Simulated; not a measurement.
# Bands by layer and vacuum level of the (111) face of CsCl-type TiAl (slab Ti9Al8)

How far below the vacuum do the levels of the (111) face of CsCl-type TiAl (slab Ti9Al8) lie, and where along the normal do they sit?

Calculated with an electronic-structure code; DFT, PBEsol, plane-wave PAW, default files, scalar-relativistic, in the first sound run; inputs show where later runs differ.

### Step 1. The starting structure

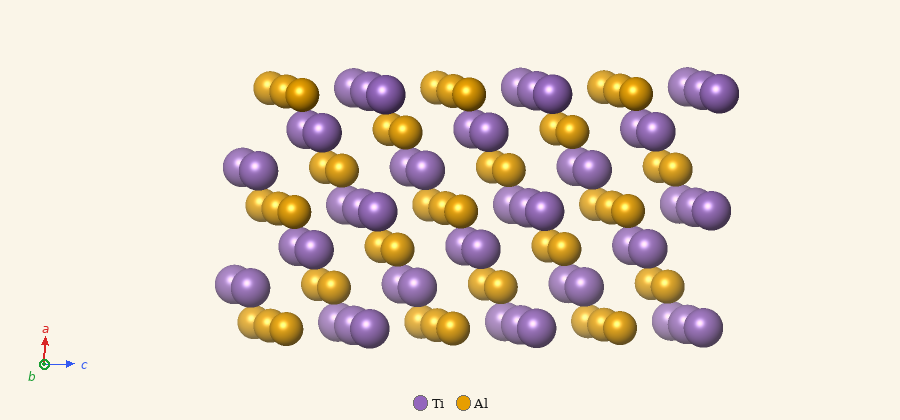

The cell as given, from the side, with the c axis across the page (titanium purple, aluminium orange). 2×2×1 cells are drawn. Some periodic images of atoms are drawn too.

The cell holds 17 atoms: 9 Ti and 8 Al. Cell: a = 4.496 Å, b = 4.496 Å, c = 27.683 Å, α = 90.0°, β = 90.0°, γ = 60.0°. It derives from TiAl. How the cell was made: not stoichiometric; both faces alike. Regions: L1, 1 atom (1 Ti); L2, 1 atom (1 Al); L3, 1 atom (1 Ti); mid, 3 atoms (2 Al and 1 Ti); rest, 11 atoms (5 Al and 6 Ti). Vacuum lies along c.

### Step 2. Relaxing the atoms

The cut or typed positions aren't at rest, and spectra shift with geometry, so the relaxation comes first. 7 atoms are held to stand for the bulk.

File input.yaml:

```yaml
crystal:
  lattice:
    - [4.4958754245, 0.0, 0.0]
    - [2.2479377122, 3.8935423298, 0.0]
    - [0.0, 0.0, 27.6834676494]
  atoms:
    - { symbol: Ti, position: [0.0, 0.0, 0.765202825] }
    - { symbol: Al, position: [0.333333333, 0.333333333, 0.732052472] }
    - { symbol: Ti, position: [0.666666667, 0.666666667, 0.698902119] }
    - { symbol: Al, position: [0.0, 0.0, 0.665751766] }
    - { symbol: Ti, position: [0.333333333, 0.333333333, 0.632601412] }
    - { symbol: Al, position: [0.666666667, 0.666666667, 0.599451059] }
    - { symbol: Ti, position: [0.0, 0.0, 0.566300706] }
    - { symbol: Al, position: [0.333333333, 0.333333333, 0.533150353] }
    - { symbol: Ti, position: [0.666666667, 0.666666667, 0.5] }
    - { symbol: Al, position: [0.0, 0.0, 0.466849647] }
    - { symbol: Ti, position: [0.333333333, 0.333333333, 0.433699294] }
    - { symbol: Al, position: [0.666666667, 0.666666667, 0.400548941] }
    - { symbol: Ti, position: [0.0, 0.0, 0.367398588] }
    - { symbol: Al, position: [0.333333333, 0.333333333, 0.334248234] }
    - { symbol: Ti, position: [0.666666667, 0.666666667, 0.301097881] }
    - { symbol: Al, position: [0.0, 0.0, 0.267947528] }
    - { symbol: Ti, position: [0.333333333, 0.333333333, 0.234797175] }
kpoints:
  mp_grid: { grid: [12, 12, 1] }
scf:
  occupations: { method: fermi_dirac, width: 0.05 }
  n_extra_bands: 14
hamiltonian:
  xc: pbesol
  pseudopotentials: { kind: paw }
output:
  forces: true
  write_potential: true
  volumetric_format: []
relax:
  f_tol: 0.03
  max_steps: 45
  constraints: [{ sites: [5, 6, 7, 8, 9, 10, 11] }]
```

Launch:

```console
> dft run input.yaml --threads 4 --pin off --max-ram 14336MiB --backend cpu --events-out ev --progress --plain --runs-dir out
```

Numbers of over 12 decimals in the logs are rounded to 6 here.

Log:

```text
scf.n_extra_bands = 14 over 66 filled bands (N_el = 132.0): the run solves 80 bands
Engine: dft, aarch64-unknown-linux-gnu
Pseudopotentials: kind: paw
Pseudopotential: Ti, paw, valence charge 12, recommended cutoff 420 eV (normal), Ti.paw
Pseudopotential: Al, paw, valence charge 3, recommended cutoff 420 eV (normal), Al.paw
Functional definition: PBEsol
  exchange = pbesol_x
  correlation = pbesol_c
Crystal: 17 atoms, lattice volume = 484.596 Å³
Basis set: ecut = 420 eV, 9459 PW (Γ), exchange–correlation on 64×64×384 points (8 copies of the dense FFT grid, shifted against one another)
Bands: 80, of which v1, the nominal top of the filled ones, is band 66 counted from 1 (65 counted from 0)
Symmetry: 12 space group operations
Space group: P-3m1 (ITA 164), of the structure as read, at distance tolerance 7.9e-5 Å
k-points: 19 of 144
Non-local potential: Ti, projectors of the file, l = 0: 3, l = 1: 2, l = 2: 3, l = 3: 1
Non-local potential: Al, projectors of the file, l = 0: 2, l = 1: 2, l = 2: 1
PAW form: soft (Blöchl's): semilocal exchange-correlation on the pseudo side does not see the compensation charge
PAW frozen core: Ti, regenerated for the run's functional, and the local potential with it (the file was generated under x = pbe(κ = 0.804, μ = 0.219515), c = pbe(β = 0.066725))
PAW frozen core: Al, regenerated for the run's functional, and the local potential with it (the file was generated under x = pbe(κ = 0.804, μ = 0.219515), c = pbe(β = 0.066725))
PAW one-centre angular grid: Ti, 590 points (default); XC on 64 Gauss nodes
PAW one-centre angular grid: Al, 110 points (default); XC on 64 Gauss nodes
Initial density: superposition of atomic densities (neutral atoms: chi_scale 0, normalization atom), corrected by the library's trained network
Initial wavefunctions: pseudopotential atomic-orbital guess
Functional: x = pbesol(κ = 0.804, μ = 0.123457), c = pbesol(β = 0.046)
SCF iter   1: F=—  HF=-26460.945366 eV  |F-HF|=—  |Δ(HF+E_count)|=         —  Δρ=4.77e-3  dr2=9.12e-1  ethr=1.77e-3  ⟨swp⟩=8.1  Hψ=6855  notcnv=0
preconditioner: auto → LDOS  [metal: Δε(μ)=0.005 eV  Ē_g=3.323 eV  σ=0.050 eV  W_gap=0.03  n_scr=96 (ndim 8)  ℏωp=13.1 eV  f_vac=0.361  D(μ)=21.43/eV (n_scr^D=168)  β→1.0]
SCF iter   2: F=—  HF=-26460.917808 eV  |F-HF|=—  |Δ(HF+E_count)|=   2.76e-2  Δρ=2.14e-3  dr2=7.33e-2  ethr=6.91e-4  ⟨swp⟩=2.7  Hψ=1910  notcnv=0
SCF iter   3: F=—  HF=-26460.919668 eV  |F-HF|=—  |Δ(HF+E_count)|=   1.86e-3  Δρ=8.99e-4  dr2=4.78e-3  ethr=5.55e-5  ⟨swp⟩=2.5  Hψ=2098  notcnv=0
SCF iter   4: F=—  HF=-26460.919597 eV  |F-HF|=—  |Δ(HF+E_count)|=   7.16e-5  Δρ=2.49e-4  dr2=9.55e-4  ethr=3.62e-6  ⟨swp⟩=2.2  Hψ=2088  notcnv=0
SCF iter   5: F=—  HF=-26460.919573 eV  |F-HF|=—  |Δ(HF+E_count)|=   2.35e-5  Δρ=4.68e-5  dr2=3.03e-5  ethr=7.23e-7  ⟨swp⟩=2.0  Hψ=1866  notcnv=0
SCF iter   6: F=-26460.919564 eV  HF=-26460.919573 eV  |F-HF|=9.25e-6  |Δ(HF+E_count)|=   2.89e-7  Δρ=1.37e-5  dr2=1.15e-5  ethr=1.70e-8  ⟨swp⟩=17.5  Hψ=16130  notcnv=0
SCF 1 converged in 6 iterations: F = -26460.919564 eV  dr2 = 1.15e-5
  greatest PAW one-centre occupation: 0.999 electrons in one spin orbital (limit 2), on the Ti atom at site 14 (counted from 0), in its partial waves of l = 0
relax step   1: F+E_penalty+E_count = -26460.91956393 eV  Δ(F+E_penalty+E_count) = +0.000e0 eV  max|allowed force component| = 1.308e0 eV/Å  Δτ_max = 0.0000 Å  (6 SCF iters, dr2 threshold 2.25e-5 eV, accepted)
Initial density: handed on by an earlier stage of this run
Initial wavefunctions: those handed on with the density
SCF iter   1: F=—  HF=-26461.634741 eV  |F-HF|=—  |Δ(HF+E_count)|=         —  Δρ=1.85e-2  dr2=9.18e0  ethr=3.10e-3  ⟨swp⟩=5.9  Hψ=3783  notcnv=0
preconditioner: auto → LDOS  [metal: Δε(μ)=0.016 eV  Ē_g=3.385 eV  σ=0.050 eV  W_gap=0.08  n_scr=96 (ndim 8)  ℏωp=13.1 eV  f_vac=0.373  D(μ)=19.35/eV (n_scr^D=136)  β→1.0]
SCF iter   2: F=—  HF=-26461.399773 eV  |F-HF|=—  |Δ(HF+E_count)|=   2.35e-1  Δρ=7.60e-3  dr2=8.80e-1  ethr=3.10e-3  ⟨swp⟩=2.5  Hψ=2263  notcnv=0
SCF iter   3: F=—  HF=-26461.337955 eV  |F-HF|=—  |Δ(HF+E_count)|=   6.18e-2  Δρ=2.13e-3  dr2=1.30e-1  ethr=6.67e-4  ⟨swp⟩=2.6  Hψ=2283  notcnv=0
SCF iter   4: F=—  HF=-26461.332342 eV  |F-HF|=—  |Δ(HF+E_count)|=   5.61e-3  Δρ=5.74e-4  dr2=1.16e-2  ethr=9.85e-5  ⟨swp⟩=2.0  Hψ=1820  notcnv=0
SCF iter   5: F=—  HF=-26461.332394 eV  |F-HF|=—  |Δ(HF+E_count)|=   5.15e-5  Δρ=1.57e-4  dr2=3.35e-4  ethr=8.81e-6  ⟨swp⟩=2.0  Hψ=1952  notcnv=0
SCF iter   6: F=-26461.332377 eV  HF=-26461.332408 eV  |F-HF|=3.08e-5  |Δ(HF+E_count)|=   1.38e-5  Δρ=5.59e-5  dr2=6.80e-5  ethr=7.58e-8  ⟨swp⟩=14.9  Hψ=16464  notcnv=0
SCF 2 converged in 6 iterations: F = -26461.332377 eV  dr2 = 6.80e-5
  Residual-converged pass: ⟨swp⟩=1.1  Hψ=1599  notcnv=0  max |occ|·‖R‖ = 7.1e-9 eV (tolerance 1.0e-8 eV)  dr2=6.80e-5  dr2_onsite=1.23e-6  max |Δocc| = 4.4e-10
relax step   2: F+E_penalty+E_count = -26461.33237671 eV  Δ(F+E_penalty+E_count) = -4.128e-1 eV  max|allowed force component| = 4.068e-1 eV/Å  Δτ_max = 0.1949 Å  (6 SCF iters, dr2 threshold 1.00e-4 eV, accepted)
iter 1 solved again at ethr=1.96e-3 eV; its pass at ethr=3.10e-3 eV (dr2=2.58e0 eV) is discarded
SCF iter   1: F=—  HF=-26461.425856 eV  |F-HF|=—  |Δ(HF+E_count)|=         —  Δρ=7.44e-3  dr2=2.50e0  ethr=1.96e-3  ⟨swp⟩=1.0  Hψ=4354  notcnv=0
preconditioner: auto → LDOS  [metal: Δε(μ)=0.002 eV  Ē_g=3.384 eV  σ=0.050 eV  W_gap=0.01  n_scr=96 (ndim 8)  ℏωp=13.1 eV  f_vac=0.374  D(μ)=22.28/eV (n_scr^D=192)  β→1.0]
SCF iter   2: F=—  HF=-26461.383078 eV  |F-HF|=—  |Δ(HF+E_count)|=   4.28e-2  Δρ=1.98e-3  dr2=2.60e-2  ethr=1.89e-3  ⟨swp⟩=1.0  Hψ=1520  notcnv=0
SCF iter   3: F=—  HF=-26461.381959 eV  |F-HF|=—  |Δ(HF+E_count)|=   1.12e-3  Δρ=1.01e-3  dr2=9.69e-3  ethr=1.97e-5  ⟨swp⟩=3.1  Hψ=3187  notcnv=0
SCF iter   4: F=—  HF=-26461.380615 eV  |F-HF|=—  |Δ(HF+E_count)|=   1.34e-3  Δρ=2.34e-4  dr2=4.30e-4  ethr=7.34e-6  ⟨swp⟩=2.1  Hψ=2207  notcnv=0
SCF iter   5: F=—  HF=-26461.380646 eV  |F-HF|=—  |Δ(HF+E_count)|=   3.09e-5  Δρ=8.24e-5  dr2=8.91e-5  ethr=3.26e-7  ⟨swp⟩=3.2  Hψ=3301  notcnv=0
SCF iter   6: F=-26461.380636 eV  HF=-26461.380639 eV  |F-HF|=2.32e-6  |Δ(HF+E_count)|=   7.33e-6  Δρ=2.18e-5  dr2=7.71e-6  ethr=7.84e-9  ⟨swp⟩=13.7  Hψ=14635  notcnv=0
SCF 3 converged in 6 iterations: F = -26461.380636 eV  dr2 = 7.71e-6
relax step   3: F+E_penalty+E_count = -26461.38063630 eV  Δ(F+E_penalty+E_count) = -4.826e-2 eV  max|allowed force component| = 1.583e-1 eV/Å  Δτ_max = 0.0595 Å  (6 SCF iters, dr2 threshold 1.03e-5 eV, accepted)
[...]
relax step   4: F+E_penalty+E_count = -26461.39229649 eV  Δ(F+E_penalty+E_count) = -1.166e-2 eV  max|allowed force component| = 7.567e-2 eV/Å  Δτ_max = 0.0299 Å  (6 SCF iters, dr2 threshold 2.42e-6 eV, accepted)
[...]
relax step   5: F+E_penalty+E_count = -26461.39360143 eV  Δ(F+E_penalty+E_count) = -1.305e-3 eV  max|allowed force component| = 4.110e-2 eV/Å  Δτ_max = 0.0201 Å  (7 SCF iters, accepted)
SCF iter   1: F=—  HF=-26461.395064 eV  |F-HF|=—  |Δ(HF+E_count)|=         —  Δρ=9.93e-4  dr2=2.17e-2  ethr=1.88e-4  ⟨swp⟩=2.0  Hψ=2066  notcnv=0
preconditioner: auto → LDOS  [metal: Δε(μ)=0.004 eV  Ē_g=3.374 eV  σ=0.050 eV  W_gap=0.02  n_scr=96 (ndim 8)  ℏωp=13.1 eV  f_vac=0.373  D(μ)=21.29/eV (n_scr^D=168)  β→1.0]
SCF iter   2: F=—  HF=-26461.394058 eV  |F-HF|=—  |Δ(HF+E_count)|=   1.01e-3  Δρ=2.56e-4  dr2=3.47e-4  ethr=1.64e-5  ⟨swp⟩=1.0  Hψ=1748  notcnv=0
SCF iter   3: F=—  HF=-26461.394075 eV  |F-HF|=—  |Δ(HF+E_count)|=   1.75e-5  Δρ=1.06e-4  dr2=1.60e-4  ethr=2.63e-7  ⟨swp⟩=3.0  Hψ=2925  notcnv=0
SCF iter   4: F=—  HF=-26461.394059 eV  |F-HF|=—  |Δ(HF+E_count)|=   1.67e-5  Δρ=3.55e-5  dr2=9.32e-6  ethr=1.21e-7  ⟨swp⟩=2.0  Hψ=2496  notcnv=0
SCF iter   5: F=—  HF=-26461.394344 eV  |F-HF|=—  |Δ(HF+E_count)|=   2.85e-4  Δρ=7.84e-6  dr2=4.83e-7  ethr=7.06e-9  ⟨swp⟩=2.1  Hψ=2575  notcnv=0
SCF iter   6: F=-26461.394344 eV  HF=-26461.394344 eV  |F-HF|=5.76e-8  |Δ(HF+E_count)|=   1.22e-7  Δρ=2.71e-6  dr2=7.46e-8  ethr=7.58e-11  ⟨swp⟩=13.7  Hψ=12038  notcnv=0
SCF 6 converged in 6 iterations: F = -26461.394344 eV  dr2 = 7.46e-8
relax step   6: F+E_penalty+E_count = -26461.39434374 eV  Δ(F+E_penalty+E_count) = -7.423e-4 eV  max|allowed force component| = 5.086e-3 eV/Å  Δτ_max = 0.0136 Å  (6 SCF iters, accepted)
NSCF: frozen V_eff on 19 k-points
the band table was solved once a step of the walk had ended and its energy, with any forces and stress, was formed, with the checks that follow a solve (7273 applications of the Hamiltonian). They found nothing against the state; the energy, forces and stress were not computed again (output.eigenvalues in the input reference)
WARN: The output density's exchange-correlation potential varies sharply where the density is thin. Do not read a vacuum level from v_tot or v_xc, or from such a field of the output density. On a cell that repeats whose density bears no net charge and no dipole along the vacuum's axis use v_es (v_loc + v_h of the components); under efield.dipole_correction with no amplitude use v_es + v_field, which holds any externa [...]
SCF converged after 6 iterations
Free energy (F): -26461.394344 eV
Harris-Foulkes:  -26461.394344 eV  (|F-HF|=5.76e-8)
Internal energy: -26461.220425 eV  (E = F + TS)
E sigma→0 (E₀):  -26461.307385 eV
Entropy (-TS):   -0.173918 eV (-10.230 meV/atom)
Fermi energy:    5.064262 eV
--- Per-component energies (eV) ---
  E_band       = -2304.288940
  E_kinetic    = 2635.774005
  E_local      = -84292.017389  (includes V_loc(G=0)·N_el)
  E_nonlocal   = 179.127747
  E_hartree    = 41033.754708
  E_xc         = -1183.600528
  E_vxc        = -1323.945650  (∫ρ·V_xc dr)
  E_paw        = -12846.220931  (= ΣΔE_a)
  E_vpaw       = -1570.715693  (= ΣTr[D̂ρ^β])
  E_aug_tail   = 0.001040  (compensation charges beyond the density's cutoff)
  E_ewald      = 28010.553351
  E_core_change = 1.407571  (= ΣΔE_core)
  E_smearing   = -0.173918  (= −TS)
  E_closure    = 0.000000  (closes the sum)
  Σ components = -26461.394344   (vs F -26461.394344, Δ=0.00e0)
--- Forces (eV/Å), atoms counted from 1 ---
  atom   1  Ti    -0.00000000     0.00000000     0.00184954
  atom   2  Al    -0.00000000     0.00000000    -0.00500689
  atom   3  Ti     0.00000000    -0.00000000     0.00229566
  atom   4  Al     0.00000000    -0.00000000    -0.00508649
  atom   5  Ti     0.00000000    -0.00000000     0.00141442
  atom   6  Al     0.00000000     0.00000000     0.11176844
  atom   7  Ti    -0.00000000    -0.00000000    -0.23648405
  atom   8  Al    -0.00000000    -0.00000000    -0.13227208
  atom   9  Ti     0.00000000    -0.00000000     0.00000000
  atom  10  Al     0.00000000     0.00000000     0.13227208
  atom  11  Ti     0.00000000     0.00000000     0.23648405
  atom  12  Al    -0.00000000    -0.00000000    -0.11176844
  atom  13  Ti    -0.00000000     0.00000000    -0.00141442
  atom  14  Al    -0.00000000     0.00000000     0.00508649
  atom  15  Ti    -0.00000000     0.00000000    -0.00229566
  atom  16  Al     0.00000000    -0.00000000     0.00500689
  atom  17  Ti     0.00000000    -0.00000000    -0.00184954
  max |Σ_I F_I| component: 1.86e-17 eV/Å
--- Band table (eV; the first three rows and the last of 19) ---
  k-point 0: bands = [... 62 lower, 4.3718, 4.8849, 4.9403, 5.0892, 5.3409, 5.6307, 5.6307, 5.6944, ... 10 higher]
  k-point 1: bands = [... 62 lower, 4.3999, 5.0374, 5.0646, 5.2101, 5.3172, 5.4946, 5.4973, 5.7023, ... 10 higher]
  k-point 2: bands = [... 62 lower, 4.4809, 5.0537, 5.2275, 5.3013, 5.3079, 5.4371, 5.4404, 5.6033, ... 10 higher]
  k-point 18: bands = [... 62 lower, 4.6493, 4.8153, 4.8446, 4.8876, 4.8876, 5.0161, 5.0161, 5.1334, ... 10 higher]
--- Relaxed structure (6 steps of the walk, 6 accepted, 0 SCFs on fresh bases) ---
  F+E_penalty+E_count = -26461.39434374 eV   max|allowed force component| = 5.086e-3 eV/Å
  atoms:
    - { symbol: Ti, position: [-4.749861835336723e-17, -3.9728569018892724e-17, 0.755360] }
    - { symbol: Al, position: [0.333333, 0.333333, 0.735539] }
    - { symbol: Ti, position: [0.666667, 0.666667, 0.700980] }
    - { symbol: Al, position: [-4.245782175787082e-17, -3.9728569018892724e-17, 0.662294] }
    - { symbol: Ti, position: [0.333333, 0.333333, 0.631331] }
    - { symbol: Al, position: [0.666667, 0.666667, 0.599451] }
    - { symbol: Ti, position: [-3.9728569018892724e-17, -3.9728569018892724e-17, 0.566300706] }
    - { symbol: Al, position: [0.333333, 0.333333, 0.533150353] }
    - { symbol: Ti, position: [0.666667, 0.666667, 0.500000] }
    - { symbol: Al, position: [-3.9728569018892724e-17, -3.9728569018892724e-17, 0.466850] }
    - { symbol: Ti, position: [0.333333, 0.333333, 0.433699] }
    - { symbol: Al, position: [0.666667, 0.666667, 0.400549] }
    - { symbol: Ti, position: [-3.8725851679022057e-17, -3.9728569018892724e-17, 0.368669] }
    - { symbol: Al, position: [0.333333, 0.333333, 0.337706] }
    - { symbol: Ti, position: [0.666667, 0.666667, 0.299020] }
    - { symbol: Al, position: [-4.2480584657309746e-17, -3.972856901889272e-17, 0.264461] }
    - { symbol: Ti, position: [0.333333, 0.333333, 0.244640] }
```

The job ended after 81 s (4 threads of Arm Neoverse V2, shared host; peak memory 1.6 GiB; 5.3 min of CPU time).

Step by step:

```csv
step,energy less that of the first step (eV),largest force component (eV/Å)
1,0.0000,1.3078
2,-0.4128,0.4068
3,-0.4611,0.1583
4,-0.4727,0.0757
5,-0.4740,0.0411
6,-0.4748,0.0051
```

The run keeps the 12 symmetry operations that it works with, so distortions that break them were not tested.

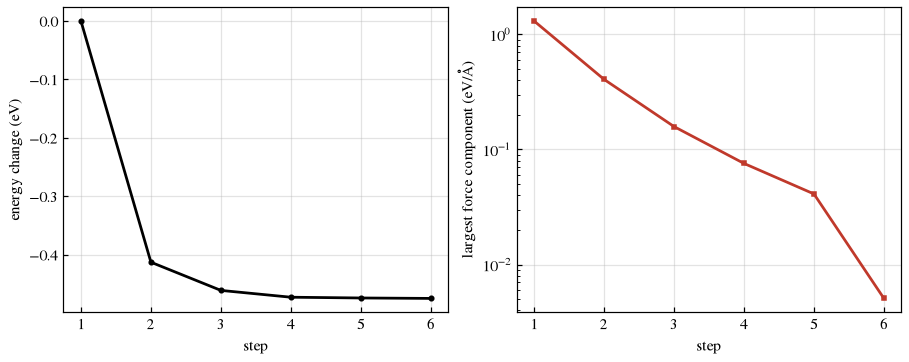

Energy and largest force along the relaxation.

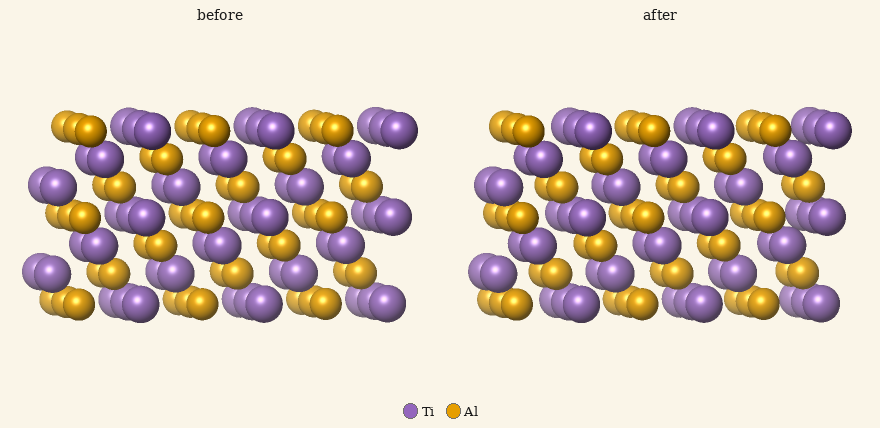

The structure before and after the relaxation, drawn at the same scale.

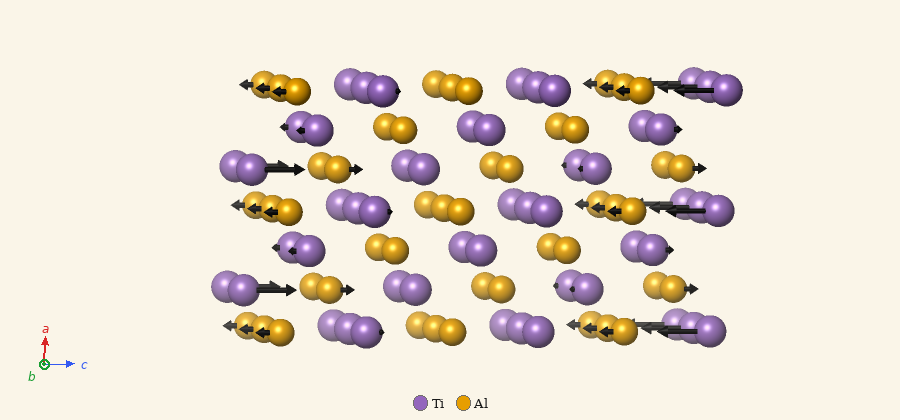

Displacements in the relaxation, exaggerated; the longest in the cell stands for 0.27 Å. 2×2×1 cells are drawn. Some periodic images of atoms are drawn too.

The atoms that moved most (Å):

```csv
atom,dx,dy,dz,length
Ti1,0.000,0.000,-0.272,0.272
Ti17,0.000,0.000,0.272,0.272
Al16,0.000,0.000,-0.097,0.097
Al2,0.000,0.000,0.097,0.097
Al4,0.000,0.000,-0.096,0.096
Al14,0.000,0.000,0.096,0.096
Ti3,0.000,0.000,0.058,0.058
Ti15,0.000,0.000,-0.058,0.058
```

Numbers from this step:

```yaml
free_energy: -26461.3943 eV
energy_at_zero_smearing: -26461.3074 eV
smearing_term_ts: 0.1739 eV
fermi_energy: 5.064 eV
symmetry_operations: 12
work_function_upper_face: 3.255 eV
work_function_lower_face: 3.255 eV
```

The relaxation ends 28 meV an atom lower, with a largest force component of 0.0051 eV/Å on the free atoms.

[end of part 1 of 3]

[Logs are printed without paths, hosts, clocks, repeated set-up lines and the standing remarks that a program may print on its own settings, such as how far it seeks lower states.]

[Hosts, paths, dates, database ids (printed as entryN), source tags and the programs' standing remarks are cut or masked in the printed files.]

[Maps of the electrostatic potential energy from the program leave out the sawtooth potential of an applied field or a dipole correction, so their vacuum need not be flat; work functions include it.]
